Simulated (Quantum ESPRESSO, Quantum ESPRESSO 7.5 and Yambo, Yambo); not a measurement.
# AgRhO2 (R-3m): G0W0 with Yambo, start to end

Aim: the G0W0 gap of AgRhO2 (R-3m) on PBEsol, step by step.

Main program and level: Quantum ESPRESSO 7.5 and Yambo 5.3.0; PBEsol and many-body steps on it, plane waves.

**1. The structure**

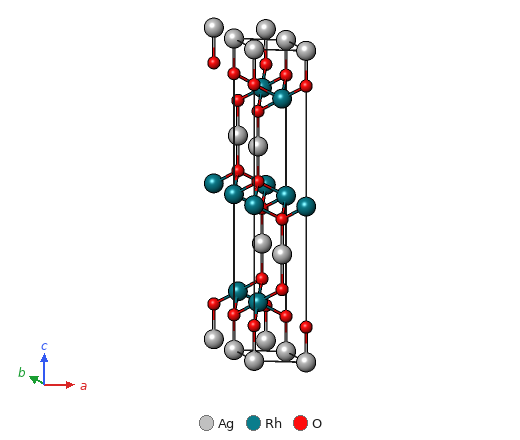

The cell as given, slightly off an axis (silver light grey, rhodium blue, oxygen red). 1×2×1 cells are drawn. This picture shows the conventional cell, with its axes. Some periodic images of atoms are drawn too.

The cell and positions are those that the Materials Project relaxed with its own functionals (PBE, PBE+U or r2SCAN), kept fixed.

**2. Ground state**

This step: Quantum ESPRESSO 7.5; DFT, PBEsol, plane waves, norm-conserving pseudopotentials.

The ground-state density comes first.

The input, pw.in:

```
&control
  calculation = 'scf'
  prefix = 'x'
  outdir = 'o'
  pseudo_dir = 'pseudo'
/
&system
  ibrav = 0
  nat = 4
  ntyp = 3
  ecutwfc = 80.0
  nbnd = 30
  force_symmorphic = .true.
/
&electrons
  conv_thr = 1e-10
  electron_maxstep = 80
  mixing_beta = 0.5
/
ATOMIC_SPECIES
  Ag 107.87 Ag.upf
  Rh 102.91 Rh.upf
  O 15.999 O.upf
CELL_PARAMETERS angstrom
  1.5592178274 0.9002148324 6.3331222100
  -1.5592178274 0.9002148324 6.3331222100
  0.0000000000 -1.8004296647 6.3331222100
ATOMIC_POSITIONS crystal
  Ag 0.0000000000 0.0000000000 0.0000000000
  Rh 0.5000000000 0.5000000000 0.5000000000
  O 0.8869750000 0.8869750000 0.8869750000
  O 0.1130250000 0.1130250000 0.1130250000
K_POINTS automatic
  8 8 8 0 0 0
```

The run is started by

```
$ OMP_NUM_THREADS=1 mpirun -n 4 pw.x -nk 4 -in pw.in > pw.out
```

The log of the run:

```text
Program PWSCF v.7.5 starts

     This program is part of the open-source Quantum ESPRESSO suite
     for quantum simulation of materials; please cite
         "P. Giannozzi et al., J. Phys.:Condens. Matter 21 395502 (2009);
         "P. Giannozzi et al., J. Phys.:Condens. Matter 29 465901 (2017);
         "P. Giannozzi et al., J. Chem. Phys. 152 154105 (2020);
     in publications or presentations arising from this work. More details at
     Message from routine setup:
     using ibrav=0 with symmetry is DISCOURAGED, use correct ibrav instead

     G-vector sticks info

     bravais-lattice index     =            0
     lattice parameter (alat)  =      12.4421  a.u.
     unit-cell volume          =     359.9305 (a.u.)^3
     number of atoms/cell      =            4
     number of atomic types    =            3
     number of electrons       =        48.00
     number of Kohn-Sham states=           30
     kinetic-energy cutoff     =      80.0000  Ry
     charge density cutoff     =     320.0000  Ry
     scf convergence threshold =      1.0E-10
     mixing beta               =       0.5000
     number of iterations used =            8  plain     mixing
     Exchange-correlation= PBESOL
                           (   1   4  10   8   0   0   0)

     celldm(1)=  12.442090  celldm(2)=   0.000000  celldm(3)=   0.000000
     celldm(4)=   0.000000  celldm(5)=   0.000000  celldm(6)=   0.000000

     crystal axes: (cart. coord. in units of alat)
               a(1) = (   0.236817   0.136726   0.961886 )
               a(2) = (  -0.236817   0.136726   0.961886 )
               a(3) = (   0.000000  -0.273452   0.961886 )

     reciprocal axes: (cart. coord. in units 2 pi/alat)
               b(1) = (  2.111338  1.218981  0.346542 )
               b(2) = ( -2.111338  1.218981  0.346542 )
               b(3) = (  0.000000 -2.437963  0.346542 )
     Pseudo is Norm-conserving + core correction, Zval = 19.0
     Generated using ONCVPSP code by D. R. Hamann
     Using radial grid of 1538 points,  6 beta functions with:
     Pseudo is Norm-conserving + core correction, Zval = 17.0
     Generated using ONCVPSP code by D. R. Hamann
     Using radial grid of 1568 points,  6 beta functions with:
     Pseudo is Norm-conserving + core correction, Zval =  6.0
     Generated using ONCVPSP code by D. R. Hamann
     Using radial grid of  936 points,  5 beta functions with:
     Ag               19.00   107.87000     Ag( 1.00)
     Rh               17.00   102.91000     Rh( 1.00)
     O                 6.00    15.99900     O ( 1.00)

     12 Sym. Ops., with inversion, found

   Cartesian axes

     site n.     atom                  positions (alat units)
         1        Ag     tau(   1) = (   0.0000000   0.0000000   0.0000000  )
         2        Rh     tau(   2) = (   0.0000000   0.0000000   1.4428283  )
         3        O      tau(   3) = (  -0.0000000   0.0000000   2.5595053  )
         4        O      tau(   4) = (  -0.0000000   0.0000000   0.3261513  )

     number of k points=    65
                       cart. coord. in units 2pi/alat
        k(    1) = (   0.0000000   0.0000000   0.0000000), wk =   0.0039062
        k(    2) = (   0.0000000  -0.3047453   0.0433177), wk =   0.0234375
        k(    3) = (   0.0000000  -0.6094907   0.0866354), wk =   0.0234375
        k(    4) = (   0.0000000  -0.9142360   0.1299531), wk =   0.0234375
        k(    5) = (   0.0000000   1.2189813  -0.1732708), wk =   0.0117188
        k(    6) = (  -0.2639172  -0.1523727   0.0866354), wk =   0.0234375
        k(    7) = (  -0.2639172  -0.4571180   0.1299531), wk =   0.0468750
        k(    8) = (  -0.2639172  -0.7618633   0.1732708), wk =   0.0468750
        k(    9) = (  -0.2639172   1.3713540  -0.1299531), wk =   0.0468750
        k(   10) = (  -0.2639172   1.0666087  -0.0866354), wk =   0.0468750
     [... 53 further rows ...]
        k(   64) = (   1.8474204   0.7618633  -0.1732708), wk =   0.0234375
        k(   65) = (   0.0000000   0.0000000  -0.5198124), wk =   0.0039062

     Dense  grid:    34827 G-vectors     FFT dimensions: (  72,  72,  72)

     Initial potential from superposition of free atoms

     starting charge      47.9990, renormalised to      48.0000
     Starting wfcs are   28 randomized atomic wfcs +    2 random wfcs

     per-process dynamical memory:    87.3 Mb

     Self-consistent Calculation

     iteration #  1     ecut=    80.00 Ry     beta= 0.50

     total energy              =    -609.52989152 Ry
     estimated scf accuracy    <       1.09878876 Ry

     iteration #  2     ecut=    80.00 Ry     beta= 0.50

     total energy              =    -609.71391998 Ry
     estimated scf accuracy    <       1.60839028 Ry

     iteration #  3     ecut=    80.00 Ry     beta= 0.50

     total energy              =    -609.98942432 Ry
     estimated scf accuracy    <       0.08431431 Ry

     iteration #  4     ecut=    80.00 Ry     beta= 0.50

     total energy              =    -609.99850275 Ry
     estimated scf accuracy    <       0.01048459 Ry

     iteration #  5     ecut=    80.00 Ry     beta= 0.50

     total energy              =    -610.00020461 Ry
     estimated scf accuracy    <       0.00207411 Ry

     iteration #  6     ecut=    80.00 Ry     beta= 0.50

     total energy              =    -610.00025859 Ry
     estimated scf accuracy    <       0.00024350 Ry

     iteration #  7     ecut=    80.00 Ry     beta= 0.50

     total energy              =    -610.00030115 Ry
     estimated scf accuracy    <       0.00000338 Ry

     iteration #  8     ecut=    80.00 Ry     beta= 0.50

     total energy              =    -610.00030098 Ry
     estimated scf accuracy    <       0.00000251 Ry

     iteration #  9     ecut=    80.00 Ry     beta= 0.50

     total energy              =    -610.00030147 Ry
     estimated scf accuracy    <       0.00000008 Ry

     iteration # 10     ecut=    80.00 Ry     beta= 0.50

     total energy              =    -610.00030149 Ry
     estimated scf accuracy    <          1.4E-09 Ry

     iteration # 11     ecut=    80.00 Ry     beta= 0.50

     total energy              =    -610.00030149 Ry
     estimated scf accuracy    <          1.6E-10 Ry

     iteration # 12     ecut=    80.00 Ry     beta= 0.50

     End of self-consistent calculation

          k = 0.0000 0.0000 0.0000 (  4385 PWs)   bands (ev):

   -78.8487 -66.0484 -42.3809 -42.3222 -42.3222 -33.9522 -33.9522 -33.8590
    -7.0643  -5.7178   4.8407   6.0461   6.0461   7.4891   8.6111   8.6111
     8.7039   9.2919   9.2919   9.6714   9.6714  10.9107  10.9107  11.4713
    13.6153  15.2298  15.2298  17.9135  19.6249  23.2008

          k = 0.0000-0.3047 0.0433 (  4384 PWs)   bands (ev):

   -78.8482 -66.0468 -42.3801 -42.3294 -42.3241 -33.9739 -33.9572 -33.8555
    -6.9309  -5.7716   5.0305   5.9398   6.1797   7.6911   8.5132   8.7471
     8.7764   9.0995   9.0996   9.1974   9.4244  11.1876  11.3650  11.5684
    13.8063  14.7870  15.1241  18.5264  20.0254  23.8271

          k = 0.0000-0.6095 0.0866 (  4349 PWs)   bands (ev):

   -78.8469 -66.0427 -42.3783 -42.3466 -42.3286 -34.0258 -33.9691 -33.8468
    -6.6012  -5.8958   5.4931   5.8646   6.4855   7.3764   8.0415   8.5108
     8.6111   9.0179   9.1399   9.4558   9.5736  11.3799  11.8535  11.8667
    13.9073  14.3935  14.9542  19.7255  20.9723  23.1256

          k = 0.0000-0.9142 0.1300 (  4336 PWs)   bands (ev):

     [... further k-points ...]

     highest occupied, lowest unoccupied level (ev):    12.4423   13.0082

!    total energy              =    -610.00030149 Ry
     estimated scf accuracy    <          9.5E-12 Ry

     The total energy is the sum of the following terms:
     one-electron contribution =    -256.91749276 Ry
     hartree contribution      =     153.21144337 Ry
     xc contribution           =     -99.77873155 Ry
     ewald contribution        =    -406.51552055 Ry

     convergence has been achieved in  12 iterations

     XML data file, charge density, pseudopotentials, collected wavefunctions

=------------------------------------------------------------------------------=
   JOB DONE.
=------------------------------------------------------------------------------=
```

Run time: 2.8 min. Hardware: 4 MPI ranks of Arm Neoverse V1, shared host; peak memory 0.48 GiB; 11 min of CPU time.

Numbers from this step:

- total energy: -8299.4769 eV
- gap: 0.5658 eV
- k of the valence top: 0, 0.375, -0.375
- k of the conduction bottom: 0, 0.375, 0.375
- least direct gap: 0.6964 eV

The gap is indirect, with the least direct gap 0.13 eV higher.

**3. Bands along the symmetry lines**

Levels along a band path, at the cheap level, show where the edges lie and whether the meshes to come will hold them.

The input, pw.in:

```
&control
  calculation = 'bands'
  prefix = 'x'
  outdir = 'o'
  pseudo_dir = 'pseudo'
/
&system
  ibrav = 0
  nat = 4
  ntyp = 3
  ecutwfc = 80.0
  nbnd = 30
  force_symmorphic = .true.
/
&electrons
  conv_thr = 1e-9
  electron_maxstep = 80
  diago_full_acc = .true.
  diago_thr_init = 5e-6
/
ATOMIC_SPECIES
  Ag 107.87 Ag.upf
  Rh 102.91 Rh.upf
  O 15.999 O.upf
CELL_PARAMETERS angstrom
  1.5592178274 0.9002148324 6.3331222100
  -1.5592178274 0.9002148324 6.3331222100
  0.0000000000 -1.8004296647 6.3331222100
ATOMIC_POSITIONS crystal
  Ag 0.0000000000 0.0000000000 0.0000000000
  Rh 0.5000000000 0.5000000000 0.5000000000
  O 0.8869750000 0.8869750000 0.8869750000
  O 0.1130250000 0.1130250000 0.1130250000
K_POINTS crystal
  59
  0.00000000 0.00000000 0.00000000 1
  0.06250000 0.06250000 0.06250000 1
  0.12500000 0.12500000 0.12500000 1
  0.18750000 0.18750000 0.18750000 1
  0.25000000 0.25000000 0.25000000 1
  0.31250000 0.31250000 0.31250000 1
  0.37500000 0.37500000 0.37500000 1
  0.43750000 0.43750000 0.43750000 1
  0.50000000 0.50000000 0.50000000 1
  0.53998293 0.46001707 0.50000000 1
  0.57996585 0.42003415 0.50000000 1
  0.61994878 0.38005122 0.50000000 1
  0.65993170 0.34006830 0.50000000 1
  0.69991463 0.30008537 0.50000000 1
  0.73989755 0.26010245 0.50000000 1
  0.77988048 0.22011952 0.50000000 1
  0.81986340 0.18013660 0.50000000 1
  0.50000000 -0.18013660 0.18013660 1
  0.50000000 -0.15761953 0.15761953 1
  0.50000000 -0.13510245 0.13510245 1
  0.50000000 -0.11258538 0.11258538 1
  0.50000000 -0.09006830 0.09006830 1
  0.50000000 -0.06755123 0.06755123 1
  0.50000000 -0.04503415 0.04503415 1
  0.50000000 -0.02251707 0.02251707 1
  0.50000000 0.00000000 0.00000000 1
  0.43750000 0.00000000 0.00000000 1
  0.37500000 0.00000000 0.00000000 1
  0.31250000 0.00000000 0.00000000 1
  0.25000000 0.00000000 0.00000000 1
  0.18750000 0.00000000 0.00000000 1
  0.12500000 0.00000000 0.00000000 1
  0.06250000 0.00000000 0.00000000 1
  0.00000000 0.00000000 0.00000000 1
  0.04250854 -0.04250854 0.00000000 1
  0.08501707 -0.08501707 0.00000000 1
  0.12752561 -0.12752561 0.00000000 1
  0.17003415 -0.17003415 0.00000000 1
  0.21254269 -0.21254269 0.00000000 1
  0.25505122 -0.25505122 0.00000000 1
  0.29755976 -0.29755976 0.00000000 1
  0.34006830 -0.34006830 0.00000000 1
  0.65993170 0.00000000 0.34006830 1
  0.63994024 0.00000000 0.36005976 1
  0.61994878 0.00000000 0.38005122 1
  0.59995731 0.00000000 0.40004269 1
  0.57996585 0.00000000 0.42003415 1
  0.55997439 0.00000000 0.44002561 1
  0.53998293 0.00000000 0.46001707 1
  0.51999146 0.00000000 0.48000854 1
  0.50000000 0.00000000 0.50000000 1
  0.43750000 0.00000000 0.43750000 1
  0.37500000 0.00000000 0.37500000 1
  0.31250000 0.00000000 0.31250000 1
  0.25000000 0.00000000 0.25000000 1
  0.18750000 0.00000000 0.18750000 1
  0.12500000 0.00000000 0.12500000 1
  0.06250000 0.00000000 0.06250000 1
  0.00000000 0.00000000 0.00000000 1
```

The log of the run:

```text
[banner, memory and clock lines left out]
Program PWSCF v.7.5 starts

     Atomic positions and unit cell read from directory:
     o/x.save/

     Message from routine setup:
     using ibrav=0 with symmetry is DISCOURAGED, use correct ibrav instead

     G-vector sticks info

     bravais-lattice index     =            0
     lattice parameter (alat)  =      12.4421  a.u.
     unit-cell volume          =     359.9305 (a.u.)^3
     number of atoms/cell      =            4
     number of atomic types    =            3
     number of electrons       =        48.00
     number of Kohn-Sham states=           30
     kinetic-energy cutoff     =      80.0000  Ry
     charge density cutoff     =     320.0000  Ry
     Exchange-correlation= PBESOL
                           (   1   4  10   8   0   0   0)

     celldm(1)=  12.442090  celldm(2)=   0.000000  celldm(3)=   0.000000
     celldm(4)=   0.000000  celldm(5)=   0.000000  celldm(6)=   0.000000

     crystal axes: (cart. coord. in units of alat)
               a(1) = (   0.236817   0.136726   0.961886 )
               a(2) = (  -0.236817   0.136726   0.961886 )
               a(3) = (   0.000000  -0.273452   0.961886 )

     reciprocal axes: (cart. coord. in units 2 pi/alat)
               b(1) = (  2.111338  1.218981  0.346542 )
               b(2) = ( -2.111338  1.218981  0.346542 )
               b(3) = (  0.000000 -2.437963  0.346542 )
     Pseudo is Norm-conserving + core correction, Zval = 19.0
     Generated using ONCVPSP code by D. R. Hamann
     Using radial grid of 1538 points,  6 beta functions with:
     Pseudo is Norm-conserving + core correction, Zval = 17.0
     Generated using ONCVPSP code by D. R. Hamann
     Using radial grid of 1568 points,  6 beta functions with:
     Pseudo is Norm-conserving + core correction, Zval =  6.0
     Generated using ONCVPSP code by D. R. Hamann
     Using radial grid of  936 points,  5 beta functions with:
     Ag               19.00   107.87000     Ag( 1.00)
     Rh               17.00   102.91000     Rh( 1.00)
     O                 6.00    15.99900     O ( 1.00)

     12 Sym. Ops., with inversion, found

   Cartesian axes

     site n.     atom                  positions (alat units)
         1        Ag     tau(   1) = (   0.0000000   0.0000000   0.0000000  )
         2        Rh     tau(   2) = (   0.0000000   0.0000000   1.4428283  )
         3        O      tau(   3) = (  -0.0000000   0.0000000   2.5595053  )
         4        O      tau(   4) = (  -0.0000000   0.0000000   0.3261513  )

     number of k points=    59
                       cart. coord. in units 2pi/alat
        k(    1) = (   0.0000000   0.0000000   0.0000000), wk =   0.0338983
        k(    2) = (   0.0000000   0.0000000   0.0649765), wk =   0.0338983
        k(    3) = (   0.0000000   0.0000000   0.1299531), wk =   0.0338983
[...]
[... 47 further rows ...]
        k(   58) = (   0.1319586  -0.0761863   0.0433177), wk =   0.0338983
        k(   59) = (   0.0000000   0.0000000   0.0000000), wk =   0.0338983

     Dense  grid:    34827 G-vectors     FFT dimensions: (  72,  72,  72)

     The potential is recalculated from file :
     o/x.save/charge-density

     Starting wfcs are   28 randomized atomic wfcs +    2 random wfcs

     Band Structure Calculation

     End of band structure calculation

          k = 0.0000 0.0000 0.0000 (  4385 PWs)   bands (ev):

   -78.8487 -66.0484 -42.3809 -42.3222 -42.3222 -33.9522 -33.9522 -33.8590
    -7.0643  -5.7178   4.8407   6.0461   6.0461   7.4891   8.6111   8.6111
     8.7039   9.2919   9.2919   9.6714   9.6714  10.9108  10.9108  11.4713
    13.6153  15.2298  15.2298  17.9135  19.6249  23.2008

          k = 0.0000 0.0000 0.0650 (  4384 PWs)   bands (ev):

[...]
13.6230  15.2248  15.2248  17.8576  19.6664  23.1943

          k = 0.0000 0.0000 0.1300 (  4396 PWs)   bands (ev):

[...]
13.6497  15.2106  15.2106  17.7024  19.7792  23.1729

[...]
k =-0.0000 0.0000 0.3249 (  4372 PWs)   bands (ev):

[...]
k = 1.4360-0.0493 0.1733 (  4344 PWs)   bands (ev):

[...]
k = 0.1795-0.0000 0.0000 (  4379 PWs)   bands (ev):

[...]
k = 0.3590-0.0000 0.0000 (  4383 PWs)   bands (ev):

[...]
k = 0.7180 0.0000-0.0000 (  4347 PWs)   bands (ev):

[...]
k = 0.8975 0.0000-0.0000 (  4354 PWs)   bands (ev):

[...]
k = 1.0770 0.0000 0.0000 (  4350 PWs)   bands (ev):

[...]
k = 1.2565 0.0000-0.0000 (  4340 PWs)   bands (ev):

[...]
k = 1.4360 0.0000-0.0000 (  4338 PWs)   bands (ev):

[...]
k = 0.2639-0.1524 0.0866 (  4385 PWs)   bands (ev):

[...]
k = 0.1320-0.0762 0.0433 (  4382 PWs)   bands (ev):

[...]
13.6748  15.0895  15.2040  18.0658  19.7447  23.3615

          k = 0.0000 0.0000 0.0000 (  4385 PWs)   bands (ev):

[...]
-7.0643  -5.7178   4.8407   6.0461   6.0461   7.4891   8.6111   8.6111
     8.7039   9.2919   9.2919   9.6714   9.6714  10.9108  10.9108  11.4713
    13.6153  15.2298  15.2298  17.9135  19.6249  23.2008

     XML data file, pseudopotentials, collected wavefunctions
```

Run time: 28 s. Hardware: 4 MPI ranks; peak memory 0.32 GiB; 1.9 min of CPU time.

This step gave:

```yaml
gap: 0.4268 eV
k_of_the_valence_top: 0.6399, 0, 0.3601
k_of_the_conduction_bottom: 0.3125, 0, 0.3125
least_direct_gap: 0.6799 eV
```

The gap is 0.427 eV, −0.139 eV from the run before at this level.

Electronic bands along the path, in eV, zero at the top of the highest filled band:

```csv
point,band 21,band 22,band 23,band 24,band 25,band 26,band 27,band 28
Γ,-2.78,-1.54,-1.54,-0.98,1.17,2.78,2.78,5.47
T,-2.09,-1.55,-1.55,-0.04,1.88,2.65,2.65,3.92
H2,-2.00,-1.25,-0.32,-0.01,1.97,1.98,4.73,5.68
jump to H0,-2.00,-1.25,-0.32,-0.01,1.97,1.98,4.73,5.68
L,-1.45,-1.25,-0.69,-0.42,1.89,2.55,2.56,5.23
Γ,-2.78,-1.54,-1.54,-0.98,1.17,2.78,2.78,5.47
S0,-2.00,-1.26,-0.30,-0.02,1.96,1.98,5.00,5.43
jump to S2,-2.00,-1.26,-0.30,-0.02,1.96,1.98,5.00,5.43
F,-2.23,-0.93,-0.69,-0.31,1.83,2.43,2.68,5.83
Γ,-2.78,-1.54,-1.54,-0.98,1.17,2.78,2.78,5.47
```

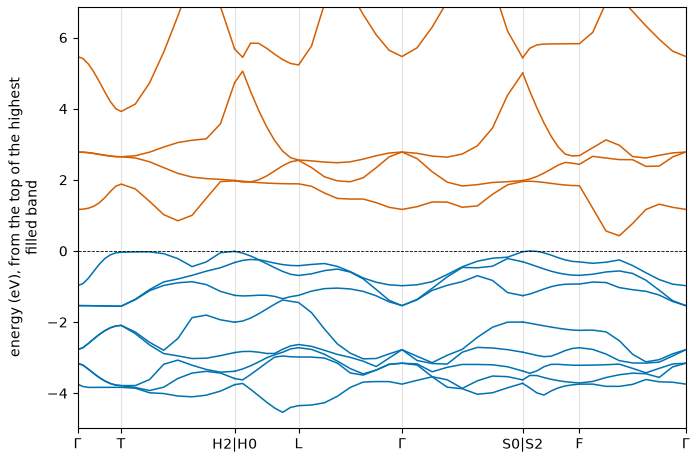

Electronic bands along the path; lines of filled and empty bands in two colours.

(Part 1 of 3 ends here.)

[Paths, hosts, dates, memory and timing lines, banners, echoed tables and standing remarks are left out of the program output.]

[Logs are printed without paths, hosts, clocks, repeated set-up lines and the standing remarks that a program may print on its own settings, such as how far it seeks lower states.]

[Runs of the session that timed out or met a known fault of the program may be left out.]

[Hosts, paths, dates, database ids (printed as entryN), source tags and the programs' standing remarks are cut or masked in the printed files.]
